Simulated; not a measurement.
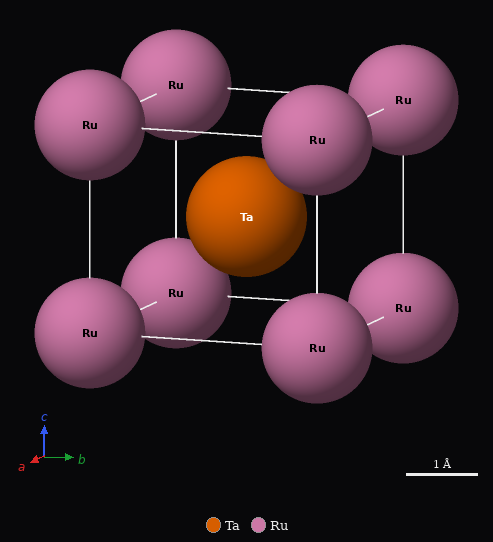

Figure 1. The structure as given in the input (spheres-only view of the cell of the calculation, seen slightly off an axis).

TaRu: single-point calculation

- system: TaRu (2 atoms in the cell)
- method: DFT PBEsol, scalar-relativistic, plane waves, PAW, no spin polarisation

The structure derives from an entry of the Crystallography Open Database.

Input file
```yaml
crystal:
  lattice:
    - [3.4555404613, 0.0, 0.0]
    - [0.0, 3.4555404613, 0.0]
    - [0.0, 0.0, 3.0070113094]
  atoms:
    - { symbol: Ta, position: [0.5, 0.5, 0.5] }
    - { symbol: Ru, position: [0.0, 0.0, 0.0] }
basis:
  ecutwfc: 420
kpoints:
  mp_grid: { grid: [16, 16, 16] }
hamiltonian:
  xc: pbesol
  pseudopotentials: { kind: paw }
scf:
  occupations: { method: gaussian, width: 0.15 }
output:
  forces: true
  stress: true
  eigenvalues: true
  write_density: true
  write_potential: true
  elf: true
  volumetric_format: npy
```

Machine: 1 thread of Arm Neoverse N1, 98 GiB of memory available, shared host.

Launched with:
```bash
dft run input.yaml --threads 1 --pin off --max-ram 2048MiB --backend cpu --events-out ev --progress --plain --runs-dir out
```

Log
```
Engine: dft, aarch64-unknown-linux-gnu
Pseudopotentials: kind: paw
Pseudopotential: Ta, paw, valence charge 13, recommended cutoff 420 eV (normal), Ta.paw
Pseudopotential: Ru, paw, valence charge 16, recommended cutoff 420 eV (normal), Ru.paw
Functional definition: PBEsol
  exchange = pbesol_x
  correlation = pbesol_c
Crystal: 2 atoms, lattice volume = 35.906 Å³
Basis set: ecut = 420 eV, 695 PW (Γ), exchange–correlation on 48×48×48 points (8 copies of the dense FFT grid, shifted against one another)
Bands: 19, of which v1, the nominal top of the filled ones, is band 15 counted from 1 (14 counted from 0)
Symmetry: 16 space group operations
Space group: P4/mmm (ITA 123), of the structure as read, at distance tolerance 3.3e-5 Å
k-points: 405 of 4096
Non-local potential: Ta, projectors of the file, l = 0: 3, l = 1: 2, l = 2: 2, l = 3: 1
Non-local potential: Ru, projectors of the file, l = 0: 3, l = 1: 2, l = 2: 2, l = 3: 1
PAW form: soft (Blöchl's): semilocal exchange-correlation on the pseudo side does not see the compensation charge
PAW frozen core: Ta, regenerated for the run's functional, and the local potential with it (the file was generated under x = pbe(κ = 0.804, μ = 0.2195149727645171), c = pbe(β = 0.06672455060314922))
PAW frozen core: Ru, regenerated for the run's functional, and the local potential with it (the file was generated under x = pbe(κ = 0.804, μ = 0.2195149727645171), c = pbe(β = 0.06672455060314922))
PAW one-centre angular grid: Ta, 590 points (default); XC on 64 Gauss nodes
PAW one-centre angular grid: Ru, 590 points (default); XC on 64 Gauss nodes
Initial density: superposition of atomic densities (neutral atoms: chi_scale 0, normalization atom), corrected by the library's trained network
Initial wavefunctions: pseudopotential atomic-orbital guess
Functional: x = pbesol(κ = 0.804, μ = 0.12345679012345678), c = pbesol(β = 0.046)
SCF iter   1: F=—  HF=-15622.974764 eV  |F-HF|=—  |Δ(HF+E_count)|=         —  Δρ=1.00e-2  dr2=4.43e-2  ethr=1.77e-3  ⟨swp⟩=4.9  Hψ=31250  notcnv=0
preconditioner: auto → Kerker (q_TF=auto, 2.633 Å⁻¹)  [metal: Δε(μ)=0.008 eV  Ē_g=4.757 eV  σ=0.150 eV  W_gap=0.03  n_scr=10 (ndim 8)  ℏωp=22.3 eV  f_vac=0.000  D(μ)=2.79/eV (n_scr^D=30)]
SCF iter   2: F=—  HF=-15622.972481 eV  |F-HF|=—  |Δ(HF+E_count)|=   2.28e-3  Δρ=4.66e-3  dr2=8.64e-3  ethr=1.53e-4  ⟨swp⟩=1.2  Hψ=10999  notcnv=0
SCF iter   3: F=—  HF=-15622.971654 eV  |F-HF|=—  |Δ(HF+E_count)|=   8.27e-4  Δρ=7.88e-4  dr2=1.64e-4  ethr=2.98e-5  ⟨swp⟩=1.2  Hψ=7941  notcnv=0
SCF iter   4: F=—  HF=-15622.971637 eV  |F-HF|=—  |Δ(HF+E_count)|=   1.72e-5  Δρ=1.34e-4  dr2=4.46e-6  ethr=5.67e-7  ⟨swp⟩=2.2  Hψ=11954  notcnv=0
SCF iter   5: F=—  HF=-15622.971689 eV  |F-HF|=—  |Δ(HF+E_count)|=   5.23e-5  Δρ=5.00e-5  dr2=1.36e-6  ethr=1.54e-8  ⟨swp⟩=2.2  Hψ=11145  notcnv=0
SCF iter   6: F=-15622.971689 eV  HF=-15622.971689 eV  |F-HF|=4.28e-9  |Δ(HF+E_count)|=   1.29e-7  Δρ=8.14e-6  dr2=1.35e-8  ethr=3.45e-10  ⟨swp⟩=7.1  Hψ=45663  notcnv=0
SCF 1 converged in 6 iterations: F = -15622.971689 eV  dr2 = 1.35e-8
  greatest PAW one-centre occupation: 1.000 electrons in one spin orbital (limit 2), on the Ta atom at site 0 (counted from 0), in its partial waves of l = 0
```

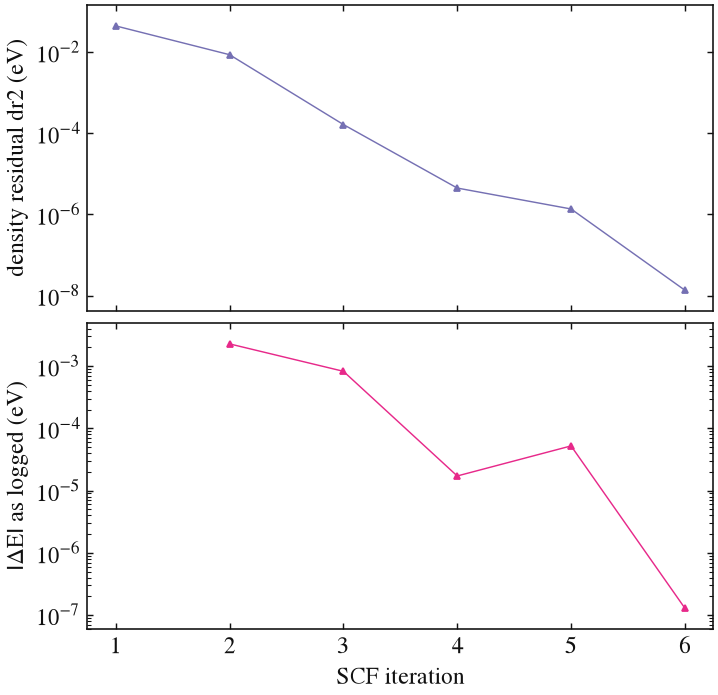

Figure 2. Convergence of the self-consistent field: density residual dr2 and size of the energy change against the SCF iteration. The residual falls at every step.

```
SCF converged after 6 iterations
Free energy (F): -15622.971689 eV
Harris-Foulkes:  -15622.971689 eV  (|F-HF|=4.28e-9)
Internal energy: -15622.940896 eV  (E = F + TS)
E sigma→0 (E₀):  -15622.956292 eV
Entropy (-TS):   -0.030793 eV (-15.397 meV/atom)
Fermi energy:    18.164344 eV
--- Per-component energies (eV) ---
  E_band       = -256.292257
  E_kinetic    = 871.329766
  E_local      = -2134.692419  (includes V_loc(G=0)·N_el)
  E_nonlocal   = 360.834869
  E_hartree    = 710.304695
  E_xc         = -402.917698
  E_vxc        = -437.816215  (∫ρ·V_xc dr)
  E_paw        = -11671.083727  (= ΣΔE_a)
  E_vpaw       = -336.556286  (= ΣTr[D̂ρ^β])
  E_aug_tail   = -0.000056  (compensation charges beyond the density's cutoff)
  E_ewald      = -3357.183267
  E_core_change = 0.466942  (= ΣΔE_core)
  E_smearing   = -0.030793  (= −TS)
  E_closure    = -0.000000  (closes the sum)
  Σ components = -15622.971689   (vs F -15622.971689, Δ=0.00e0)
--- Forces (eV/Å), atoms counted from 1 ---
  atom   1  Ta     0.00000000     0.00000000     0.00000000
  atom   2  Ru    -0.00000000     0.00000000     0.00000000
  max |Σ_I F_I| component: 1.58e-29 eV/Å
--- Stress (GPa, compression-positive) ---
      -32.369920       0.000000       0.000000
        0.000000     -32.369920       0.000000
        0.000000       0.000000     -20.305929
  P = ⅓ Tr σ = -28.3486 GPa (-283.486 kbar)
--- Band table (eV; the first three rows and the last of 405) ---
  k-point 0: bands = ["-54.3710", "-50.3597", "-24.4037", "-24.4037", "-24.2178", "-16.7396", "-16.7396", "-16.4992", "10.2611", "13.3500", "13.6029", "15.7706", "17.0106", "17.0106", "18.3430", "20.0250", "22.0227", "22.0227", "22.0493"]
  k-point 1: bands = ["-54.3704", "-50.3588", "-24.4028", "-24.4028", "-24.2246", "-16.7383", "-16.7383", "-16.5190", "10.3561", "13.3970", "13.6849", "15.8055", "16.9657", "16.9657", "18.4239", "19.9468", "21.5951", "21.5951", "21.9875"]
  k-point 2: bands = ["-54.3688", "-50.3561", "-24.4004", "-24.4004", "-24.2440", "-16.7347", "-16.7347", "-16.5751", "10.6348", "13.5367", "13.9173", "15.9084", "16.8423", "16.8423", "18.6634", "19.7174", "20.7810", "20.7810", "21.8083"]
  k-point 404: bands = ["-54.3525", "-50.3278", "-24.4163", "-24.4163", "-24.3884", "-16.9756", "-16.8129", "-16.8129", "15.0011", "15.0011", "15.4770", "15.6108", "15.6108", "16.4488", "17.9264", "18.5224", "21.5911", "22.1174", "25.0315"]
```

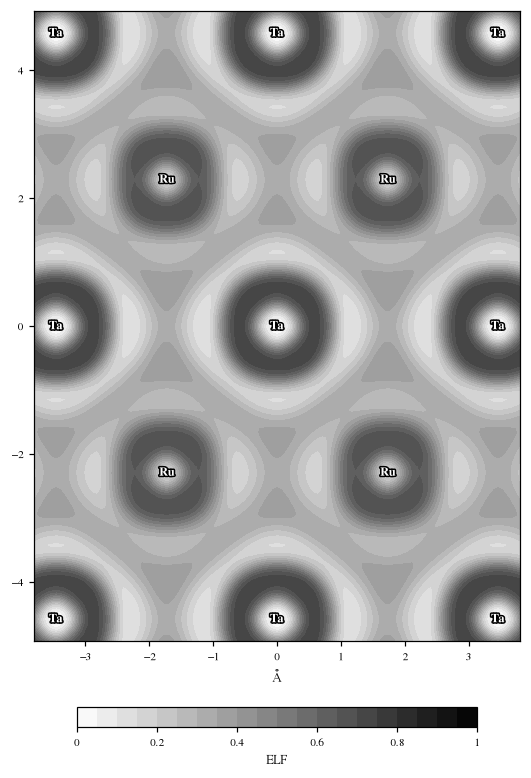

Figure 3. ELF on the (101) plane of the conventional cell. Atoms in the plane: Ta and Ru. Ta–Ru (2.87 Å): the ELF is about 0.35 at the midpoint; no localised pair between them. The strong features right at Ta and Ru lie inside the PAW spheres (semicore, d or f shells) and say nothing about bonding. Core electrons are frozen (PAW), so the fields are smoothed inside the atomic spheres.

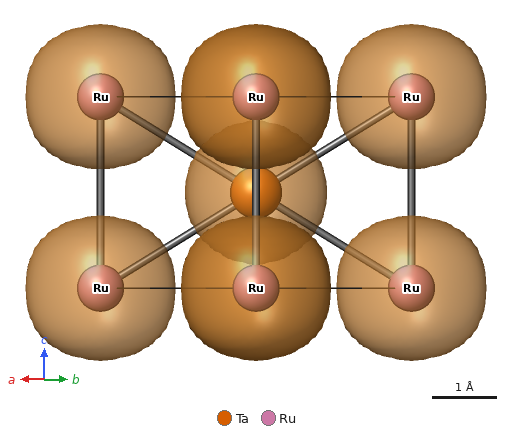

Figure 4. Isosurface of the valence pseudo-density at 0.4 e/Å³ (orange), seen along [110]. Sticks mark near contacts. The outline is the cell set on symmetry axes. At this value the density breaks into separate islands; it holds about 80 % of the electrons treated as valence (semicore included). It is pinched off along the Ta–Ru (2.87 Å), Ta–Ta (3.01 Å) and Ru–Ru (3.01 Å) contacts. On the grid the lowest density along these lines, outside the cores, is 0.3 e/Å³ (Ta–Ru, 2.87 Å), 0.27 e/Å³ (Ta–Ta, 3.01 Å) and 0.27 e/Å³ (Ru–Ru, 3.01 Å).

Key numbers

```json
{"quantity": "outcome", "value": "converged"}
{"quantity": "space group (tolerance 0.01 Å)", "value": "P4/mmm (123)"}
{"quantity": "electrons treated", "value": "29"}
{"quantity": "free energy", "value": "−15622.9717 eV"}
{"quantity": "Fermi energy", "value": "18.164 eV"}
{"quantity": "gap on the k-point mesh", "value": "none (metallic)"}
{"quantity": "pressure", "value": "−28.35 GPa"}
{"quantity": "largest force (length of the vector)", "value": "under 0.001 eV/Å"}
{"quantity": "wall time", "value": "28 s"}
{"quantity": "peak memory", "value": "0.47 GiB"}
```

Remarks

Spin–orbit coupling is left out, which matters for Ta. The cell is under a tension of 28 GPa at this level, so it is not at its equilibrium volume.
